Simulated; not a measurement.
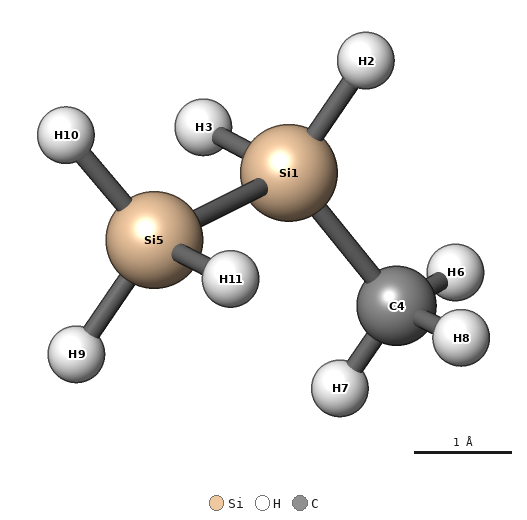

Fig. 1: The starting structure (ball-and-stick view, seen at a tilt; atoms are numbered from 1 in the order of the input).

Geometry relaxation, with input and output: CH$_{8}$Si$_{2}$

CH$_{8}$Si$_{2}$, computed with RKS PBE0-D4/def2-TZVP.

Figures and captions count atoms from 1; the log counts them from 0 in places.

### What the program printed
```
Functional definition: PBE0
  name "PBE0"
  cite "Adamo & Barone, J. Chem. Phys. 110, 6158 (1999) doi:10.1063/1.478522"
  cite "Perdew, Burke & Ernzerhof, Phys. Rev. Lett. 77, 3865 (1996) doi:10.1103/PhysRevLett.77.3865"
  parent pbe
  parameter a = 0.25
  parameter kappa = 0.804
  parameter beta = 0.06672455060314922
  exchange = (1 - a)*pbe_x(kappa = kappa, mu = beta*pi^2/3) + a*exact_x
  correlation = pbe_c(beta = beta)
1068 factors; their error is unknown
mean field evaluation 1: about -16910.4317 eV, gradient 4.7e1 eV
mean field evaluation 2: about -16908.5285 eV, gradient 5.0e1 eV
mean field evaluation 4: about -16915.3756 eV, gradient 1.2e0 eV
mean field evaluation 8: about -16915.4428 eV, gradient 2.3e-1 eV
mean field evaluation 16: about -16915.4428 eV, gradient 1.9e-5 eV
mean field -16915.44284462 eV, -621.6310588407 hartree, gradient 1.9e-5 eV, S^2 0.000000; 0 other end points of the search recorded, 0 dependent functions left out
the calculation of the forces begins
reference -16915.44288001 eV, -621.6310601415 hartree; 21, 21 occupied and 132, 132 virtual orbitals, 1068 factors
relax step   1: F+E_penalty+E_count = -16915.61611886 eV  Δ(F+E_penalty+E_count) = +0.000e0 eV  max|allowed force component| = 2.104e-1 eV/Å  Δτ_max = 0.0000 Å  (25 SCF iters, accepted)
these checks for a lower state are left out or cut short: starts, cluster_reference, orbital_swaps, neighbouring_geometries, increment
1068 factors; their error is unknown
mean field -16915.44659830 eV, -621.6311967860 hartree, gradient 2.4e-5 eV, S^2 0.000000; 0 other end points of the search recorded, 0 dependent functions left out
the calculation of the forces begins
reference -16915.44663369 eV, -621.6311980865 hartree; 21, 21 occupied and 132, 132 virtual orbitals, 1068 factors
relax step   2: F+E_penalty+E_count = -16915.62018178 eV  Δ(F+E_penalty+E_count) = -4.063e-3 eV  max|allowed force component| = 5.176e-2 eV/Å  Δτ_max = 0.0314 Å  (28 SCF iters, accepted)
these checks for a lower state are left out or cut short: starts, cluster_reference, orbital_swaps, neighbouring_geometries, increment
1068 factors; their error is unknown
mean field -16915.44764798 eV, -621.6312353609 hartree, gradient 2.4e-5 eV, S^2 0.000000; 0 other end points of the search recorded, 0 dependent functions left out
the calculation of the forces begins
reference -16915.44768333 eV, -621.6312366603 hartree; 21, 21 occupied and 132, 132 virtual orbitals, 1068 factors
relax step   3: F+E_penalty+E_count = -16915.62125143 eV  Δ(F+E_penalty+E_count) = -1.070e-3 eV  max|allowed force component| = 1.272e-2 eV/Å  Δτ_max = 0.0229 Å  (28 SCF iters, accepted)
these checks for a lower state are left out or cut short: starts, cluster_reference, orbital_swaps, neighbouring_geometries, increment
1068 factors; their error is unknown
mean field evaluation 32: about -16915.3849 eV, gradient 5.5e-4 eV
mean field -16915.44769110 eV, -621.6312369457 hartree, gradient 2.4e-5 eV, S^2 0.000000; 0 other end points of the search recorded, 0 dependent functions left out
the calculation of the forces begins
reference -16915.44772645 eV, -621.6312382446 hartree; 21, 21 occupied and 132, 132 virtual orbitals, 1068 factors
relax step   4: F+E_penalty+E_count = -16915.62132153 eV  Δ(F+E_penalty+E_count) = -7.010e-5 eV  max|allowed force component| = 2.463e-3 eV/Å  Δτ_max = 0.0113 Å  (28 SCF iters, accepted)
these checks for a lower state are left out or cut short: starts, cluster_reference, orbital_swaps, neighbouring_geometries, increment
1068 factors; their error is unknown
mean field -16915.44768304 eV, -621.6312366493 hartree, gradient 2.4e-5 eV, S^2 0.000000; 0 other end points of the search recorded, 0 dependent functions left out
the calculation of the forces begins
reference -16915.44771836 eV, -621.6312379476 hartree; 21, 21 occupied and 132, 132 virtual orbitals, 1068 factors
relax step   5: F+E_penalty+E_count = -16915.62134969 eV  Δ(F+E_penalty+E_count) = -2.816e-5 eV  max|allowed force component| = 9.127e-3 eV/Å  Δτ_max = 0.0127 Å  (28 SCF iters, accepted)
these checks for a lower state are left out or cut short: starts, cluster_reference, orbital_swaps, neighbouring_geometries, increment
1068 factors; their error is unknown
mean field -16915.44769021 eV, -621.6312369128 hartree, gradient 1.9e-5 eV, S^2 0.000000; 0 other end points of the search recorded, 0 dependent functions left out
the calculation of the forces begins
reference -16915.44772553 eV, -621.6312382109 hartree; 21, 21 occupied and 132, 132 virtual orbitals, 1068 factors
relax step   6: F+E_penalty+E_count = -16915.62135616 eV  Δ(F+E_penalty+E_count) = -6.472e-6 eV  max|allowed force component| = 4.876e-3 eV/Å  Δτ_max = 0.0038 Å  (21 SCF iters, accepted)
these checks for a lower state are left out or cut short: starts, cluster_reference, orbital_swaps, neighbouring_geometries, increment
1068 factors; their error is unknown
mean field -16915.44770780 eV, -621.6312375593 hartree, gradient 1.0e-5 eV, S^2 0.000000; 0 other end points of the search recorded, 0 dependent functions left out
the calculation of the forces begins
reference -16915.44774311 eV, -621.6312388571 hartree; 21, 21 occupied and 132, 132 virtual orbitals, 1068 factors
relax step   7: F+E_penalty+E_count = -16915.62136058 eV  Δ(F+E_penalty+E_count) = -4.417e-6 eV  max|allowed force component| = 2.032e-3 eV/Å  Δτ_max = 0.0060 Å  (22 SCF iters, accepted)
1068 factors; their error is unknown
mean field evaluation 64: about -16915.3855 eV, gradient 1.8e-1 eV
```

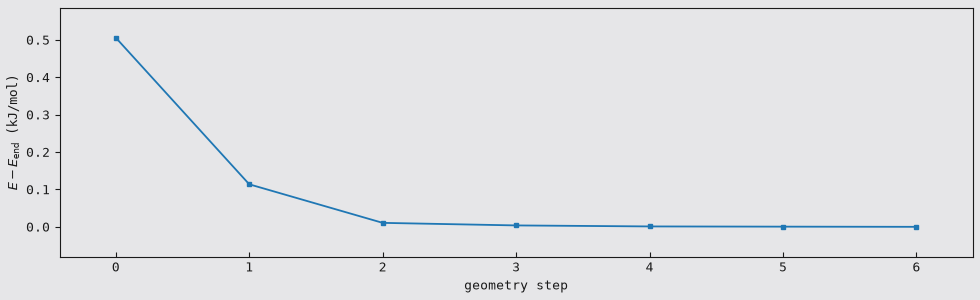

Fig. 2: Progress of the relaxation, step by step (the first geometry is step 0 here and step 1 in the log).

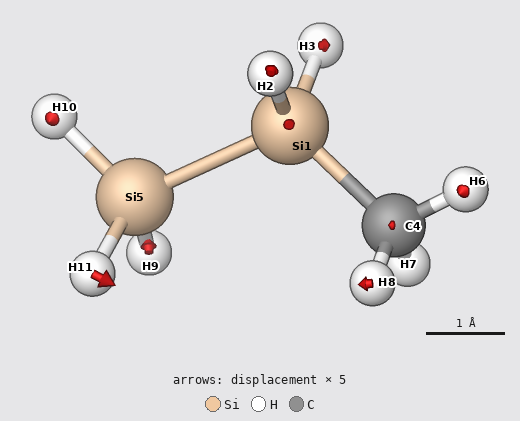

Fig. 3: The starting structure with the displacements as red arrows, magnified 5 times (ball-and-stick view, seen at a tilt). The two geometries are laid on each other by the best rigid fit. The energy falls by 0.51 kJ/mol in 6 geometry steps. Largest force component: 0.21 eV/Å at the start, 0.002 eV/Å at the end. H11 moves most after the best rigid fit: 0.070 Å. Largest moves by element: H 0.070 Å, Si 0.025 Å, C 0.016 Å. Distances before and after: Si5–H11 1.497 → 1.490 Å. (Atoms are counted from 1 in the order of the input.)

```
mean field -16915.44770780 eV, -621.6312375593 hartree, gradient 1.5e-5 eV, S^2 0.000000; 1 other end points of the search recorded, 0 dependent functions left out
the calculation of the forces begins
reference -16915.44774311 eV, -621.6312388571 hartree; 21, 21 occupied and 132, 132 virtual orbitals, 1068 factors
Total energy: -16915.62139589 eV, -621.6376204791 hartree
Atom 0 at    -0.444512    -0.804911    -0.714260 Å, force    -0.000432    -0.001092     0.001903 eV/Å
Atom 1 at     0.793943    -1.381106    -1.311339 Å, force     0.000273     0.000579    -0.000096 eV/Å
Atom 2 at    -1.600363    -1.316333    -1.504645 Å, force    -0.000160     0.000172    -0.000277 eV/Å
Atom 3 at    -0.603673    -1.331596     1.079981 Å, force     0.000021     0.001223     0.000277 eV/Å
Atom 4 at    -0.364747     1.525159    -0.921309 Å, force     0.000861     0.002032    -0.000825 eV/Å
Atom 5 at    -0.637766    -2.420244     1.161345 Å, force    -0.000282    -0.001066    -0.000281 eV/Å
Atom 6 at    -1.516921    -0.928051     1.522689 Å, force     0.000805    -0.000069    -0.000111 eV/Å
Atom 7 at     0.245140    -0.972563     1.666039 Å, force    -0.000510    -0.000163    -0.000325 eV/Å
Atom 8 at    -1.601939     2.141464    -0.366002 Å, force    -0.000372    -0.000890    -0.000107 eV/Å
Atom 9 at    -0.238267     1.932179    -2.347263 Å, force    -0.000154     0.000078    -0.000007 eV/Å
Atom 10 at     0.798699     2.076145    -0.171822 Å, force    -0.000051    -0.000806    -0.000152 eV/Å
Dipole moment:    -0.016065    -0.105150     0.163141 e Å
```

### Trajectory as extended XYZ (Å, eV, eV/Å), 7 frames, from step=1 to step=7
```
11
Properties=species:S:1:pos:R:3:forces:R:3 step=1 energy=-16915.61612
Si   -0.4255   -0.8124   -0.7002   -0.0650   0.1529  -0.0907
H     0.8211   -1.3699   -1.2939    0.0120  -0.0347   0.0129
H    -1.5743   -1.3011   -1.5147    0.0061  -0.0556   0.0136
C    -0.6144   -1.3418    1.0869    0.0143  -0.0529  -0.0075
Si   -0.3724    1.5193   -0.9289    0.2104   0.1334   0.1244
H    -0.6714   -2.4305    1.1553   -0.0016  -0.0039   0.0182
H    -1.5253   -0.9248    1.5216    0.0155   0.0074   0.0030
H     0.2381   -1.0081    1.6817   -0.0097   0.0146   0.0187
H    -1.5791    2.1504   -0.3283   -0.0639  -0.0312  -0.0283
H    -0.2775    1.9261   -2.3563   -0.0527  -0.0328  -0.0370
H     0.8104    2.1129   -0.2298   -0.0654  -0.0971  -0.0274
11
Properties=species:S:1:pos:R:3:forces:R:3 step=2 energy=-16915.62018
Si   -0.4356   -0.7996   -0.7092    0.0187  -0.0074  -0.0110
H     0.8106   -1.3701   -1.2934    0.0172  -0.0069  -0.0065
H    -1.5777   -1.3219   -1.5136   -0.0022   0.0296   0.0015
C    -0.6136   -1.3339    1.0789   -0.0002  -0.0264   0.0168
Si   -0.3580    1.5312   -0.9165   -0.0098  -0.0233  -0.0146
H    -0.6580   -2.4230    1.1525    0.0002   0.0076   0.0027
H    -1.5279   -0.9256    1.5145   -0.0010   0.0028   0.0130
H     0.2335   -0.9869    1.6743   -0.0031   0.0066   0.0079
H    -1.5866    2.1379   -0.3316    0.0172   0.0174   0.0042
H    -0.2855    1.9150   -2.3530    0.0149   0.0273   0.0122
H     0.8284    2.0971   -0.2095   -0.0518  -0.0272  -0.0262
11
Properties=species:S:1:pos:R:3:forces:R:3 step=3 energy=-16915.62125
Si   -0.4369   -0.8038   -0.7119   -0.0008  -0.0021   0.0015
H     0.8075   -1.3763   -1.3001   -0.0008  -0.0005  -0.0004
H    -1.5854   -1.3167   -1.5121   -0.0003   0.0000   0.0006
C    -0.6099   -1.3335    1.0801   -0.0008   0.0127   0.0020
Si   -0.3633    1.5262   -0.9207   -0.0003  -0.0026  -0.0049
H    -0.6504   -2.4219    1.1587    0.0013  -0.0081   0.0012
H    -1.5240   -0.9259    1.5177    0.0033  -0.0023  -0.0016
H     0.2369   -0.9799    1.6725   -0.0016  -0.0014  -0.0007
H    -1.5904    2.1406   -0.3422   -0.0047   0.0017   0.0026
H    -0.2686    1.9283   -2.3503    0.0025   0.0039  -0.0044
H     0.8141    2.0830   -0.1984    0.0022  -0.0013   0.0042
11
Properties=species:S:1:pos:R:3:forces:R:3 step=4 energy=-16915.62132
Si   -0.4396   -0.8047   -0.7132   -0.0003   0.0014  -0.0004
H     0.8030   -1.3785   -1.3039   -0.0008  -0.0001  -0.0003
H    -1.5905   -1.3179   -1.5099   -0.0002   0.0000   0.0004
C    -0.6079   -1.3322    1.0799    0.0007  -0.0017  -0.0013
Si   -0.3639    1.5256   -0.9213   -0.0002  -0.0020  -0.0009
H    -0.6453   -2.4209    1.1603    0.0007   0.0025  -0.0001
H    -1.5221   -0.9264    1.5186   -0.0013  -0.0002   0.0008
H     0.2390   -0.9756    1.6701    0.0012   0.0001   0.0009
H    -1.5940    2.1403   -0.3488   -0.0007   0.0000  -0.0004
H    -0.2586    1.9318   -2.3492    0.0010   0.0004  -0.0001
H     0.8094    2.0786   -0.1891    0.0000  -0.0004   0.0013
11
Properties=species:S:1:pos:R:3:forces:R:3 step=5 energy=-16915.62135
Si   -0.4427   -0.8056   -0.7147    0.0000   0.0027   0.0012
H     0.7978   -1.3807   -1.3085   -0.0009   0.0003  -0.0001
H    -1.5963   -1.3185   -1.5073    0.0000  -0.0001   0.0001
C    -0.6056   -1.3308    1.0797    0.0015  -0.0091  -0.0028
Si   -0.3645    1.5248   -0.9215    0.0005   0.0015   0.0000
H    -0.6396   -2.4197    1.1618   -0.0001   0.0066  -0.0005
H    -1.5198   -0.9272    1.5200   -0.0027   0.0010   0.0013
H     0.2418   -0.9712    1.6673    0.0017   0.0007   0.0007
H    -1.5982    2.1403   -0.3571    0.0014  -0.0016  -0.0020
H    -0.2470    1.9342   -2.3477   -0.0004  -0.0018   0.0026
H     0.8037    2.0746   -0.1785   -0.0010  -0.0002  -0.0005
11
Properties=species:S:1:pos:R:3:forces:R:3 step=6 energy=-16915.62136
Si   -0.4435   -0.8053   -0.7146    0.0000   0.0010   0.0008
H     0.7962   -1.3809   -1.3097   -0.0004   0.0001   0.0000
H    -1.5981   -1.3176   -1.5063   -0.0002  -0.0003   0.0000
C    -0.6048   -1.3310    1.0798    0.0010  -0.0049  -0.0016
Si   -0.3646    1.5249   -0.9216    0.0006   0.0011   0.0006
H    -0.6385   -2.4198    1.1618   -0.0002   0.0037  -0.0007
H    -1.5188   -0.9276    1.5210   -0.0013   0.0007   0.0008
H     0.2430   -0.9713    1.6668    0.0008   0.0004   0.0003
H    -1.5997    2.1403   -0.3605    0.0011  -0.0005  -0.0012
H    -0.2435    1.9339   -2.3475   -0.0003  -0.0014   0.0017
H     0.8019    2.0746   -0.1757   -0.0011   0.0003  -0.0005
11
Properties=species:S:1:pos:R:3:forces:R:3 step=7 energy=-16915.62136
Si   -0.4445   -0.8049   -0.7143   -0.0004  -0.0011   0.0019
H     0.7939   -1.3811   -1.3113    0.0003   0.0006  -0.0001
H    -1.6004   -1.3163   -1.5046   -0.0002   0.0002  -0.0003
C    -0.6037   -1.3316    1.0800    0.0000   0.0012   0.0003
Si   -0.3647    1.5252   -0.9213    0.0009   0.0020  -0.0008
H    -0.6378   -2.4202    1.1613   -0.0003  -0.0011  -0.0003
H    -1.5169   -0.9281    1.5227    0.0008  -0.0001  -0.0001
H     0.2451   -0.9726    1.6660   -0.0005  -0.0002  -0.0003
H    -1.6019    2.1415   -0.3660   -0.0004  -0.0009  -0.0001
H    -0.2383    1.9322   -2.3473   -0.0002   0.0001   0.0000
H     0.7987    2.0761   -0.1718   -0.0001  -0.0008  -0.0002
```

This output came from the following input.

### The input
```yaml
crystal:
  periodic: [false, false, false]
  atoms:
    - {symbol: Si, position_ang: [-0.425477, -0.812382, -0.700209]}
    - {symbol: H, position_ang: [0.821118, -1.369893, -1.293907]}
    - {symbol: H, position_ang: [-1.574289, -1.301117, -1.514713]}
    - {symbol: C, position_ang: [-0.614445, -1.341841, 1.086892]}
    - {symbol: Si, position_ang: [-0.372430, 1.519264, -0.928855]}
    - {symbol: H, position_ang: [-0.671374, -2.430527, 1.155282]}
    - {symbol: H, position_ang: [-1.525309, -0.924770, 1.521648]}
    - {symbol: H, position_ang: [0.238062, -1.008072, 1.681669]}
    - {symbol: H, position_ang: [-1.579125, 2.150418, -0.328341]}
    - {symbol: H, position_ang: [-0.277531, 1.926115, -2.356257]}
    - {symbol: H, position_ang: [0.810393, 2.112948, -0.229794]}
basis:
  gaussian: {orbitals: def2-TZVP}
hamiltonian: {xc: pbe0, dispersion: d4}
relax: {f_tol: 0.005, max_steps: 200}
```

Launched with:
```bash
dft run in.yaml --threads 8 --pin off --events-out ev --progress --plain --max-ram 19148MiB
```

### Summary

| quantity | value |
| --- | --- |
| outcome | converged |
| total energy | −16915.6214 eV |
| mean-field energy | −16915.4477 eV |
| dispersion energy | −0.1737 eV |
| SCF solution under orbital rotations | stable |
| largest force (length of the vector) at the end | 0.002 eV/Å |
| dipole moment | 0.94 D |
| hardware | 8 threads of Intel Xeon @ 2.90GHz, 31 GiB of memory available, shared host |
| wall time | 6 s (CPU time 36 s) |
| peak memory | 0.63 GiB |
